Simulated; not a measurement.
# HfO₂: what Al Kα photoemission sees of the valence band

HfO₂, tetragonal, space group P4₂/nmc (No. 137); a = 3.558 Å and c = 5.172 Å. An LDA calculation by the program (a plane-wave cutoff of 420 eV and 8 × 8 × 6 k-points); the density of states was taken on 12 × 12 × 8 k-points. Each shell's density of states is weighted with its atomic cross section and broadened (Gaussian of 0.3 eV, Lorentzian of 0.05 eV growing by 0.08 eV per eV of depth).

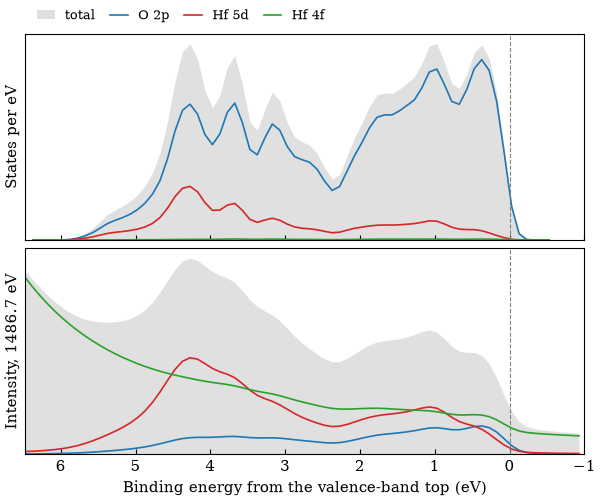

Of the filled states in the plot 81 % are O 2p, but they give 21 % of the intensity that these states yield at 1486.7 eV, since their cross section per electron is small. In the plot the spectrum peaks at 1.1 eV (a mix, Hf 5d first with 38 %) and 4.3 eV (Hf 5d, 49 %). Other strong lines lie outside the plot: Hf 4f at 10.0 eV, O 2s at 15.9 eV and Hf 5p at 28.9 eV. Measured levels of such inner shells lie deeper. Spin–orbit coupling, left out here, splits the Hf 4f and Hf 5p lines. With the lifetime broadening chosen here, their tails reach into the plot and count in the shares.

The levels are Kohn–Sham ones, so measured peaks can lie elsewhere, and satellites and background are missing. Spin–orbit coupling is left out; it splits the Hf 4f level in two, over 1 eV apart. LDA also puts this level too high. Pure HfO₂ takes this form only at high temperature.

The run (SCF, bands and DOS, LDA, HfO2, 6 atoms, k-mesh 8×8×6, cutoff 420 eV, dense mesh 12×12×8) took 8.5 s on 4 threads of Intel Xeon Platinum 8375C at 2.90GHz (Ice Lake), shared host.
